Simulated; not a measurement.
**From r2SCAN to G0W0: SiO2 (Ima2)**

How far does one-shot GW move the r2SCAN gap of SiO2 (Ima2)?

Method: r2SCAN, then G0W0 on it, plane waves, PAW.

### 1. The starting structure

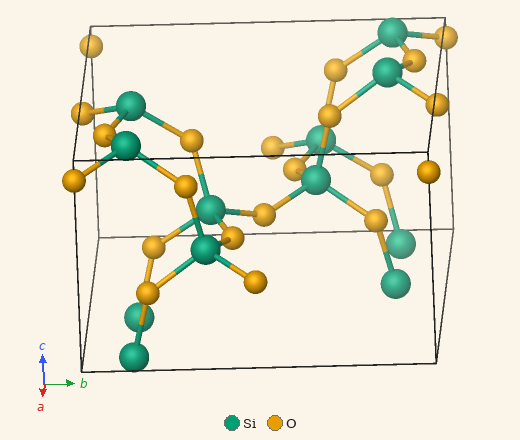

Start, viewed slightly off an axis; silicon teal, oxygen orange. This picture shows the conventional cell, with its axes. Bonds to atoms that aren't drawn are left out. Some periodic images of atoms are drawn too.

The cell and positions come from the Crystallography Open Database and are kept as given unless a step says otherwise. The default PAW set here is soft_2. Its files were made with PBE.

### 2. Bands along the symmetry lines

Levels along a band path and on the mesh show where this functional puts the band edges.

This step: DFT, r2SCAN, plane waves, PAW.

Contents of input.yaml:

```yaml
crystal:
  lattice:
    - [-5.1085, 3.97895, 2.47825]
    - [5.1085, -3.97895, 2.47825]
    - [5.1085, 3.97895, -2.47825]
  atoms:
    - { symbol: Si, position: [0.8566, 0.60183, 0.45843] }
    - { symbol: Si, position: [0.1434, 0.39817, 0.54157] }
    - { symbol: Si, position: [0.8566, 0.89817, 0.75477] }
    - { symbol: Si, position: [0.1434, 0.10183, 0.24523] }
    - { symbol: O, position: [0.87536, 0.7641, 0.26992] }
    - { symbol: O, position: [0.49418, 0.60544, 0.73008] }
    - { symbol: O, position: [0.87536, 0.10544, 0.61126] }
    - { symbol: O, position: [0.49418, 0.2641, 0.38874] }
    - { symbol: O, position: [0.9661, 0.79157, 0.67453] }
    - { symbol: O, position: [0.11704, 0.29157, 0.32547] }
    - { symbol: O, position: [0.09431, 0.59431, 0.5] }
    - { symbol: O, position: [0.09431, 0.09431, 0.0] }
kpoints:
  mp_grid: { grid: [6, 6, 6] }
  band_path:
    path:
      - [[0.0, 0.0, 0.0], [0.5, -0.5, -0.5], [0.59833332, -0.59833332, -0.40166668]]
      - [[0.40166668, -0.40166668, 0.40166668], [0.0, 0.0, 0.0], [-0.30883604, -0.30883604, 0.30883604]]
      - [[0.30883604, -0.69116396, -0.30883604], [0.5, -0.5, -0.5]]
      - [[0.0, 0.0, 0.0], [0.0, -0.5, 0.0], [0.25, -0.75, 0.25], [0.0, -0.5, 0.5], [0.0, 0.0, 0.0], [0.5, -0.5, 0.0], [0.25, -0.75, 0.25]]
    npoints: 10
hamiltonian:
  xc: r2scan
scf:
  occupations: { method: fermi_dirac, width: 0.02 }
  n_extra_bands: 8
output:
  eigenvalues: true
```

The run is started by

```
$ dft run input.yaml --threads 16 --pin off --max-ram 82944MiB --backend cuda --events-out ev --progress --plain --runs-dir out --devices 1 --max-vram 78GiB
```

Numbers of over 12 decimals in the logs are rounded to 6 here.

Output:

```text
scf.n_extra_bands = 8 over 32 filled bands (N_el = 64.0): the run solves 40 bands
GPUs: using 1 of 1 available (devices: 1).
Engine: dft, aarch64-unknown-linux-gnu
Pseudopotentials: kind: paw
Pseudopotential: Si, paw, valence charge 4, recommended cutoff 500 eV (meta_gga), Si.paw
Pseudopotential: O, paw, valence charge 6, recommended cutoff 500 eV (meta_gga), O.paw
Functional definition: r2SCAN
  parameter k0 = 0.174
  parameter k1 = 0.065
  parameter a1 = 4.9479
  exchange = r2scan_x(k0 = k0, k1 = k1, a1 = a1)
  correlation = r2scan_c
device memory: the entry about to start is reckoned to put 6.7 GiB on a device that reports 136.3 GiB free (of which the cap on the GPU budget leaves the run 78.0 GiB)
GPU FFT provider: cuFFT
GPU libraries: cuBLAS 13.8.1, cuFFT 12.4.0, cuSOLVER 12.3.2
GPU matrix products: emulated (plane waves: as basis.precision tells), large ones in fixed point in workspaces of 1.00 GiB
Crystal: 12 atoms, lattice volume = 201.496 Å³
Basis set: ecut = 500 eV, 5089 PW (Γ), exchange–correlation on 216×216×216 points (64 copies of the dense FFT grid, shifted against one another)
Bands: 40, of which v1, the nominal top of the filled ones, is band 32 counted from 1 (31 counted from 0)
Symmetry: 4 space group operations
Space group: Ima2 (ITA 46), of the structure as read, at distance tolerance 5.9e-5 Å
k-points: 46 of 216 (time reversal used)
Non-local potential: Si, projectors of the file, l = 0: 2, l = 1: 2, l = 2: 2
Non-local potential: O, projectors of the file, l = 0: 2, l = 1: 2, l = 2: 1
PAW form: soft (Blöchl's): semilocal exchange-correlation on the pseudo side does not see the compensation charge
PAW frozen core: Si, regenerated for the run's functional (the file was generated under x = pbe(κ = 0.804, μ = 0.219515), c = pbe(β = 0.066725))
PAW frozen core: O, regenerated for the run's functional (the file was generated under x = pbe(κ = 0.804, μ = 0.219515), c = pbe(β = 0.066725))
PAW one-centre angular grid: Si, 302 points (default); XC on 160 Gauss nodes
PAW one-centre angular grid: O, 302 points (default); XC on 160 Gauss nodes
Initial density: superposition of atomic densities (neutral atoms: chi_scale 0, normalization atom), corrected by the library's trained network
Initial wavefunctions: pseudopotential atomic-orbital guess
GPU buffer pool allocated for 157464 grid points (all kernels)
GPU transforms: local potential and band sums: pruned to the plane-wave sphere, on 54×54×54
Functional: x = r2scan, c = r2scan; τ floored in thin density (d = 2e-4 eV/Å³)
SCF iter   1: F=—  HF=-7119.735727 eV  |F-HF|=—  |Δ(HF+E_count)|=         —  Δρ=6.64e-3  dr2=9.11e-2  dr2_τ=1.04e0  ethr=1.77e-3  ⟨swp⟩=9.6  Hψ=10568  notcnv=0  defer=2
preconditioner: auto → Resta (q_TF=auto, 2.254 Å⁻¹)  ε∞=2.5  [insulator: Δε(μ)=6.589 eV  Ē_g=17.140 eV  σ=0.020 eV  W_gap=1.00  n_scr=44 (ndim 8)  ℏωp=20.9 eV  f_vac=0.319  D(μ)=0.00/eV (n_scr^D=0)  ε∞_Penn≈2.5  vacuum switching on, ρ_ref=2.1e-2 e/Å³]
SCF iter   2: F=—  HF=-7120.066875 eV  |F-HF|=—  |Δ(HF+E_count)|=   3.31e-1  Δρ=4.16e-3  dr2=2.23e-2  dr2_τ=2.11e-3  ethr=1.42e-4  ⟨swp⟩=4.0  Hψ=4270  notcnv=0  defer=138
SCF iter   3: F=—  HF=-7120.067568 eV  |F-HF|=—  |Δ(HF+E_count)|=   6.94e-4  Δρ=7.92e-4  dr2=1.10e-3  dr2_τ=2.45e-4  ethr=3.49e-5  ⟨swp⟩=4.4  Hψ=4542  notcnv=0  defer=169
SCF iter   4: F=—  HF=-7120.067597 eV  |F-HF|=—  |Δ(HF+E_count)|=   2.92e-5  Δρ=2.34e-4  dr2=6.60e-5  dr2_τ=1.12e-5  ethr=1.72e-6  ⟨swp⟩=2.5  Hψ=3326  notcnv=0  defer=169
SCF iter   5: F=—  HF=-7120.067845 eV  |F-HF|=—  |Δ(HF+E_count)|=   2.48e-4  Δρ=7.51e-5  dr2=5.39e-6  dr2_τ=1.14e-6  ethr=1.03e-7  ⟨swp⟩=2.0  Hψ=3153  notcnv=0  defer=182
SCF iter   6: F=—  HF=-7120.067849 eV  |F-HF|=—  |Δ(HF+E_count)|=   3.46e-6  Δρ=2.21e-5  dr2=9.89e-7  dr2_τ=4.00e-8  ethr=8.42e-9  ⟨swp⟩=2.0  Hψ=2765  notcnv=0  defer=182
SCF iter   7: F=-7120.067849 eV  HF=-7120.067849 eV  |F-HF|=1.19e-8  |Δ(HF+E_count)|=   2.34e-7  Δρ=3.60e-6  dr2=2.53e-8  dr2_τ=2.09e-9  ethr=1.56e-10  ⟨swp⟩=10.8  Hψ=8041  notcnv=0
SCF 1 converged in 7 iterations: F = -7120.067849 eV  dr2 = 2.53e-8
  greatest PAW one-centre occupation: 0.870 electrons in one spin orbital (limit 2), on the O atom at site 5 (counted from 0), in its partial waves of l = 0
device memory: the entry about to start is reckoned to put 11.0 GiB on a device that reports 135.1 GiB free (of which the cap on the GPU budget leaves the run 78.0 GiB)
NSCF: frozen V_eff on 114 k-points, pencils in batches of 32, up to order 176
SCF converged after 7 iterations
Free energy (F): -7120.067849 eV
Harris-Foulkes:  -7120.067849 eV  (|F-HF|=1.19e-8)
Internal energy: -7120.067849 eV  (E = F + TS)
E sigma→0 (E₀):  -7120.067849 eV
Fermi energy:    2.756004 eV
--- Per-component energies (eV) ---
  E_band       = -486.501704
  E_kinetic    = 1618.192874
  E_local      = -5713.566272  (includes V_loc(G=0)·N_el)
  E_nonlocal   = 471.378978
  E_hartree    = 2223.480158
  E_xc         = -800.002590
  E_vxc        = -1059.472415  (∫ρ·V_xc dr)
  E_paw        = -3366.697214  (= ΣΔE_a)
  E_vpaw       = -317.115610  (= ΣTr[D̂ρ^β])
  E_aug_tail   = 0.008366  (compensation charges beyond the density's cutoff)
  E_vtau       = 67.101341  (kinetic-family band-sum trace: ∫τ·v_τ [+ j·A + Jᵃ·Aᵃ] dr)
  E_ewald      = -1552.300889
  E_core_change = -0.561259  (= ΣΔE_core)
  E_smearing   = -0.000000  (= −TS)
  E_closure    = 0.000000  (closes the sum)
  Σ components = -7120.067849   (vs F -7120.067849, Δ=0.00e0)
--- Band table (eV; the first three rows and the last of 46) ---
  k-point 0: bands = [... 28 lower, -1.3698, -1.2014, -0.9466, -0.7815, 5.9699, 9.5196, 9.5576, 9.7273, ... 4 higher]
  k-point 1: bands = [... 28 lower, -1.3899, -1.1622, -0.9349, -0.7496, 6.1438, 8.9941, 9.6275, 9.6863, ... 4 higher]
  k-point 2: bands = [... 28 lower, -1.3329, -1.1457, -0.8696, -0.7003, 6.6145, 8.2010, 9.6065, 9.7252, ... 4 higher]
  k-point 45: bands = [... 28 lower, -1.4935, -1.0918, -0.6074, -0.5844, 7.9295, 7.9556, 8.5733, 8.9361, ... 4 higher]
```

Run time: 3.8 s. Hardware: 1 × NVIDIA GB200 (shared by 2 runs) with 16 threads of Arm Neoverse V2, shared host; peak memory 1.4 GiB.

Numbers from this step:

| Quantity | Value |
| --- | --- |
| filled bands | 32 |
| gap | 6.470 eV |
| valence top at | S |
| conduction bottom at | Γ |
| least direct gap | 6.751 eV |

Over mesh and path the gap is 6.470 eV, from k = (0.000, -0.500, 0.500) to k = Γ. The least direct gap found is 6.751 eV, at k = Γ.

Electronic bands along the path, in eV, zero at the top of the highest nominally filled band:

```tsv
point	band 29	band 30	band 31	band 32	band 33	band 34	band 35	band 36
Γ	-0.87	-0.70	-0.45	-0.28	6.47	10.02	10.06	10.23
X	-0.99	-0.59	-0.11	-0.08	8.43	8.46	9.07	9.44
U2	-0.89	-0.61	-0.18	-0.08	8.37	8.56	8.63	9.89
jump to Y0	-0.89	-0.61	-0.18	-0.08	8.37	8.56	8.63	9.89
Γ	-0.87	-0.70	-0.45	-0.28	6.47	10.02	10.06	10.23
Λ0	-0.94	-0.90	-0.23	-0.06	9.14	9.20	9.37	9.68
jump to G2	-0.94	-0.90	-0.23	-0.06	9.14	9.20	9.37	9.68
X	-0.99	-0.59	-0.11	-0.08	8.43	8.46	9.07	9.44
jump to Γ	-0.87	-0.70	-0.45	-0.28	6.47	10.02	10.06	10.23
R	-0.90	-0.90	-0.16	-0.16	8.89	8.89	9.92	9.92
W	-0.92	-0.92	-0.17	-0.17	9.23	9.23	9.57	9.57
S	-0.93	-0.78	-0.46	0.00	8.83	9.40	9.77	9.79
Γ	-0.87	-0.70	-0.45	-0.28	6.47	10.02	10.06	10.23
T	-0.72	-0.71	-0.32	-0.18	7.61	8.10	10.07	10.27
W	-0.92	-0.92	-0.17	-0.17	9.23	9.23	9.57	9.57
```

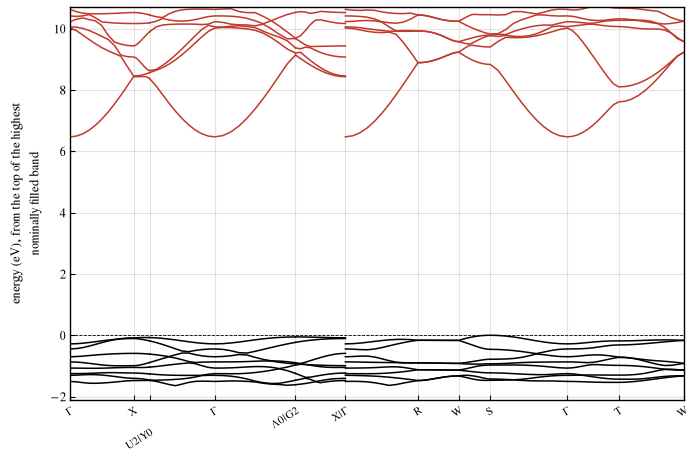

Electronic bands along the path; lines of filled and empty bands in two colours.

(Part 1 of 2 ends here.)

[Paths, hosts, dates, memory and timing lines, banners, echoed tables and standing remarks are left out of the program output.]

[Logs are printed without paths, hosts, clocks, repeated set-up lines and the standing remarks that a program may print on its own settings, such as how far it seeks lower states.]

[Runs of the session that timed out or met a known fault of the program may be left out.]

[Cells called generated may have been cut or substituted from an entry of the Crystallography Open Database or the Materials Project.]

[Hosts, paths, dates, database ids (printed as entryN), source tags and the programs' standing remarks are cut or masked in the printed files.]

[Where an RPA ε∞ is given, it is that of the G0W0 mesh and is not shown converged in it. Names of k-points follow the symmetry that the program found, which can be lower than the space group named. Band edges on a path are those of the sampled points; other points can move an edge, and change direct to indirect where valleys lie close.]

[Hybrid gaps are those of their k-mesh and are not shown converged in it.]
